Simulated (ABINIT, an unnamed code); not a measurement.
Na3OBr (Pm-3m), treated twice.

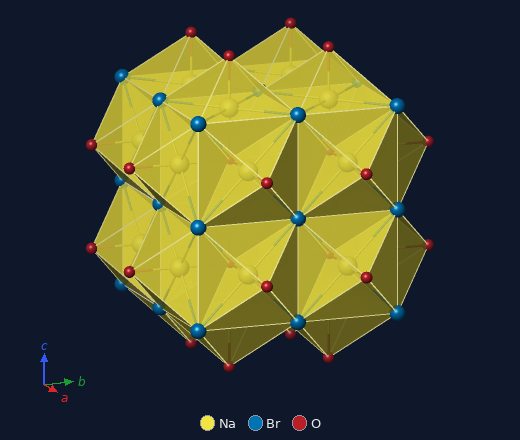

The structure (sodium yellow, bromine blue, oxygen red). 2×2×2 cells are drawn. Some periodic images of atoms are drawn too.

```
Na Br O
1.0
     4.53313    0.00000    0.00000
     0.00000    4.53313    0.00000
     0.00000    0.00000    4.53313
Na Br O
3 1 1
Direct
  0.00000 0.50000 0.50000
  0.50000 0.00000 0.50000
  0.50000 0.50000 0.00000
  0.00000 0.00000 0.00000
  0.50000 0.50000 0.50000
```

The cell and positions are those that the Materials Project relaxed with its own functionals (PBE, PBE+U or r2SCAN), kept fixed.

The first (ABINIT, G0W0 on PBEsol, norm-conserving files, 2×2×2 mesh, 81 bands, screening to 114.3 eV, Godby-Needs plasmon pole) moved the gap on the mesh from 1.96 eV to 3.26 eV.

**Question.** What gap does the second give (ABINIT, G0W0 on PBEsol, norm-conserving files, 2×2×2 mesh, 81 bands, screening to 114.3 eV, von der Linden-Horsch plasmon pole)?

3.28 eV, that is +0.02 eV from the first. These two treatments agree here; that need not hold for other pole counts or grids.

In the G0W0 run levels were corrected at 1 k point alone, so a gap called «on the mesh» is the least over those, and an edge elsewhere would be missed.

The 2×2×2 mesh is coarse for this cell, which bears on the long-range parts of exchange and screening.

Wall times in the study that this comes from, which may hold more runs than are used here (ABINIT, PBEsol, Na3BrO, 5 atoms, cutoff 38 Ha), all on 4 MPI ranks of Arm Neoverse V1, shared host:

| run | k-mesh | bands | screening cutoff | frequencies | runs | wall time |
| --- | --- | --- | --- | --- | --- | --- |
| SCF | 4×4×4 | – | – | – | 1 | 24 s |
| states at fixed density | 2×2×2 | 187 | – | – | 1 | 53 s |
| screening | 2×2×2 | 81 | 4.2 Ha | plasmon pole | 1 | 9.8 s |
| G0W0 self-energy | 2×2×2 | 81 | 4.2 Ha | plasmon pole | 2 | 4.2 to 4.9 s each |

Each time is that of one step. Some steps read the files of earlier runs, which need not all be listed here.

[Paths, hosts, dates, memory and timing lines, banners, echoed tables and standing remarks are left out of the program output.]

[Logs are printed without paths, hosts, clocks, repeated set-up lines and the standing remarks that a program may print on its own settings, such as how far it seeks lower states.]

[Runs of the session that timed out or met a known fault of the program may be left out.]

[Hosts, paths, dates, database ids (printed as entryN), source tags and the programs' standing remarks are cut or masked in the printed files.]

[G0W0 gaps are taken among the corrected bands and points alone; a level outside them can change the order at an edge.]

[Where the unnamed code stands beside ABINIT at settings called matched, ABINIT's density can come from a denser mesh and the files from another edition; pairs whose starting gaps differed by over 0.03 eV were left out, so agreement reads better than it is.]
